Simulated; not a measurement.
**Na: single-point calculation**

Na (P2₁/m, 2 atoms in the cell), computed with DFT LDA, scalar-relativistic, plane waves, PAW, no spin polarisation.

The structure derives from an entry of the Crystallography Open Database.

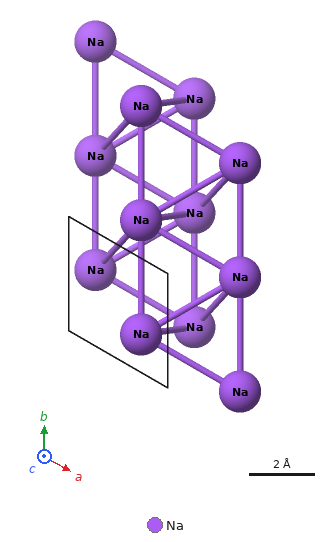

*The input geometry (ball-and-stick view of the cell of the calculation, repeated 2 × 3 × 1, along the c axis).*

## Input
```yaml
crystal:
  lattice:
    - [3.5242997344, 0.0, 0.0]
    - [-1.7621498672, 3.0521331006, 0.0]
    - [0.0, 0.0, 5.8981745703]
  atoms:
    - { symbol: Na, position: [0.2689032601, 0.6666666667, 0.25] }
    - { symbol: Na, position: [0.7310967399, 0.3333333333, 0.75] }
basis:
  ecutwfc: 520.0
kpoints:
  mp_grid: { grid: [15, 15, 8] }
hamiltonian:
  xc: lda
  pseudopotentials: { kind: paw }
scf:
  occupations: { method: gaussian, width: 0.15 }
output:
  forces: true
  stress: true
  eigenvalues: true
```

Command:
```bash
dft run input.yaml --threads 1 --pin off --max-ram 2048MiB --backend cpu --events-out ev --progress --plain --runs-dir out
```

## Output
```
Engine: dft, aarch64-unknown-linux-gnu
Pseudopotentials: kind: paw
Pseudopotential: Na, paw, valence charge 9, recommended cutoff 420 eV (normal), Na.paw
Functional definition: SPW92
  exchange = slater_x
  correlation = pw_c
Crystal: 2 atoms, lattice volume = 63.444 Å³
Basis set: ecut = 520 eV, 1737 PW (Γ)
Bands: 13, of which v1, the nominal top of the filled ones, is band 9 counted from 1 (8 counted from 0)
Symmetry: 4 space group operations
Space group: P21/m (ITA 11), of the structure as read, at distance tolerance 4.0e-5 Å
k-points: 565 of 1800
Non-local potential: Na, projectors of the file, l = 0: 3, l = 1: 2, l = 2: 1
PAW form: soft (Blöchl's): semilocal exchange-correlation on the pseudo side does not see the compensation charge
PAW frozen core: Na, regenerated for the run's functional, and the local potential with it (the file was generated under x = pbe(κ = 0.804, μ = 0.2195149727645171), c = pbe(β = 0.06672455060314922))
PAW one-centre angular grid: Na, 110 points (default); XC on 64 Gauss nodes
Initial density: superposition of atomic densities (neutral atoms: chi_scale 0, normalization atom), corrected by the library's trained network
Initial wavefunctions: pseudopotential atomic-orbital guess
Functional: x = slater, c = lda
SCF iter   1: F=—  HF=-2933.208866 eV  |F-HF|=—  |Δ(HF+E_count)|=         —  Δρ=5.88e-3  dr2=8.99e-3  ethr=1.77e-3  ⟨swp⟩=4.5  Hψ=37401  notcnv=0
preconditioner: auto → Kerker (q_TF=auto, 2.212 Å⁻¹)  [metal: Δε(μ)=0.032 eV  Ē_g=5.294 eV  σ=0.150 eV  W_gap=0.12  n_scr=10 (ndim 8)  ℏωp=6.6 eV  f_vac=0.000  D(μ)=0.99/eV (n_scr^D=2)]
SCF iter   2: F=—  HF=-2933.201230 eV  |F-HF|=—  |Δ(HF+E_count)|=   7.64e-3  Δρ=1.68e-3  dr2=9.28e-4  ethr=5.00e-5  ⟨swp⟩=2.0  Hψ=16393  notcnv=0  defer=1
SCF iter   3: F=—  HF=-2933.200952 eV  |F-HF|=—  |Δ(HF+E_count)|=   2.78e-4  Δρ=3.17e-4  dr2=7.60e-5  ethr=5.16e-6  ⟨swp⟩=2.2  Hψ=12368  notcnv=0  defer=2
SCF iter   4: F=—  HF=-2933.200995 eV  |F-HF|=—  |Δ(HF+E_count)|=   4.23e-5  Δρ=9.14e-5  dr2=6.45e-6  ethr=4.22e-7  ⟨swp⟩=1.8  Hψ=7969  notcnv=0  defer=2
SCF iter   5: F=—  HF=-2933.200996 eV  |F-HF|=—  |Δ(HF+E_count)|=   1.67e-6  Δρ=7.49e-5  dr2=1.73e-6  ethr=3.59e-8  ⟨swp⟩=2.0  Hψ=12145  notcnv=0  defer=2
SCF iter   6: F=-2933.200995 eV  HF=-2933.200995 eV  |F-HF|=6.09e-8  |Δ(HF+E_count)|=   1.36e-6  Δρ=1.17e-5  dr2=5.90e-8  ethr=5.56e-10  ⟨swp⟩=3.2  Hψ=28101  notcnv=0
SCF 1 converged in 6 iterations: F = -2933.200995 eV  dr2 = 5.90e-8
  greatest PAW one-centre occupation: 0.999 electrons in one spin orbital (limit 2), on the Na atom at site 1 (counted from 0), in its partial waves of l = 0
```

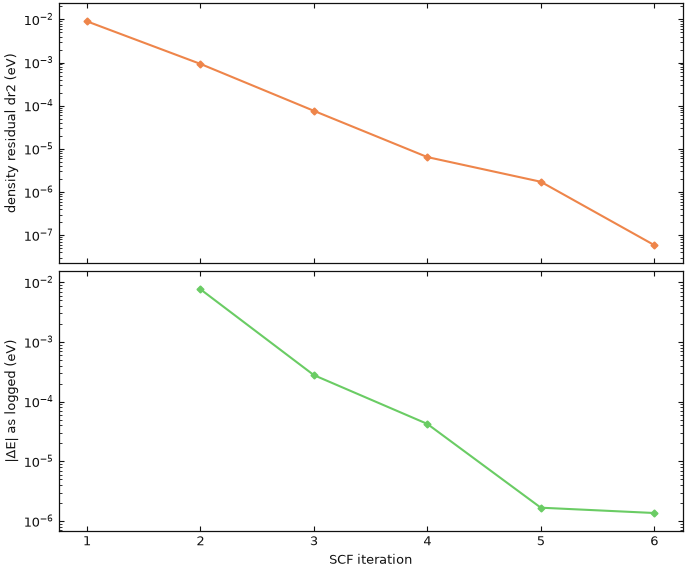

*Convergence of the self-consistent field: density residual dr2 and size of the energy change against the SCF iteration.*

The residual falls at every step.

```
SCF converged after 6 iterations
Free energy (F): -2933.200995 eV
Harris-Foulkes:  -2933.200995 eV  (|F-HF|=6.09e-8)
Internal energy: -2933.189894 eV  (E = F + TS)
E sigma→0 (E₀):  -2933.195445 eV
Entropy (-TS):   -0.011100 eV (-5.550 meV/atom)
Fermi energy:    2.293572 eV
--- Per-component energies (eV) ---
  E_band       = -470.141411
  E_kinetic    = 240.780270
  E_local      = -2794.335903  (includes V_loc(G=0)·N_el)
  E_nonlocal   = 233.414589
  E_hartree    = 1014.281475
  E_xc         = -75.119592
  E_vxc        = -97.744294  (∫ρ·V_xc dr)
  E_paw        = -489.336447  (= ΣΔE_a)
  E_vpaw       = -80.805588  (= ΣTr[D̂ρ^β])
  E_aug_tail   = -0.000005  (compensation charges beyond the density's cutoff)
  E_ewald      = -1063.156063
  E_core_change = 0.281780  (= ΣΔE_core)
  E_smearing   = -0.011100  (= −TS)
  E_closure    = -0.000000  (closes the sum)
  Σ components = -2933.200995   (vs F -2933.200995, Δ=0.00e0)
--- Forces (eV/Å), atoms counted from 1 ---
  atom   1  Na     0.05543211     0.02431430     0.00000000
  atom   2  Na    -0.05543211    -0.02431430    -0.00000000
  max |Σ_I F_I| component: 0.00e0 eV/Å
--- Stress (GPa, compression-positive) ---
        0.519415       0.384303       0.000000
        0.384303       0.623462       0.000000
        0.000000       0.000000       0.479887
  P = ⅓ Tr σ = 0.5409 GPa (5.409 kbar)
--- Band table (eV; the first three rows and the last of 565) ---
  k-point 0: bands = ["-50.1116", "-50.1073", "-22.6569", "-22.6053", "-22.5934", "-22.5933", "-22.5931", "-22.5923", "-1.3480", "2.7487", "3.1976", "13.2216", "13.2468"]
  k-point 1: bands = ["-50.1114", "-50.1075", "-22.6545", "-22.6052", "-22.5948", "-22.5938", "-22.5931", "-22.5929", "-1.2778", "1.9656", "4.0957", "12.6023", "13.3045"]
  k-point 2: bands = ["-50.1110", "-50.1079", "-22.6477", "-22.6062", "-22.5994", "-22.5949", "-22.5931", "-22.5930", "-1.0679", "1.1125", "5.2939", "11.1151", "13.4737"]
  k-point 564: bands = ["-50.1064", "-50.1064", "-22.6560", "-22.6560", "-22.6104", "-22.6104", "-22.6045", "-22.6045", "2.7791", "2.7791", "4.9013", "4.9013", "9.6754"]
```

## Summary

```json
{"quantity": "outcome", "value": "converged"}
{"quantity": "space group (tolerance 0.01 Å)", "value": "P2₁/m (11)"}
{"quantity": "electrons treated", "value": "18"}
{"quantity": "free energy", "value": "−2933.2010 eV"}
{"quantity": "Fermi energy", "value": "2.294 eV"}
{"quantity": "gap on the k-point mesh", "value": "none (metallic)"}
{"quantity": "pressure", "value": "0.54 GPa"}
{"quantity": "largest force (length of the vector)", "value": "0.061 eV/Å"}
{"quantity": "hardware", "value": "1 thread of Arm Neoverse N1, 98 GiB of memory available, shared host"}
{"quantity": "wall time", "value": "43 s"}
{"quantity": "peak memory", "value": "0.72 GiB"}
```
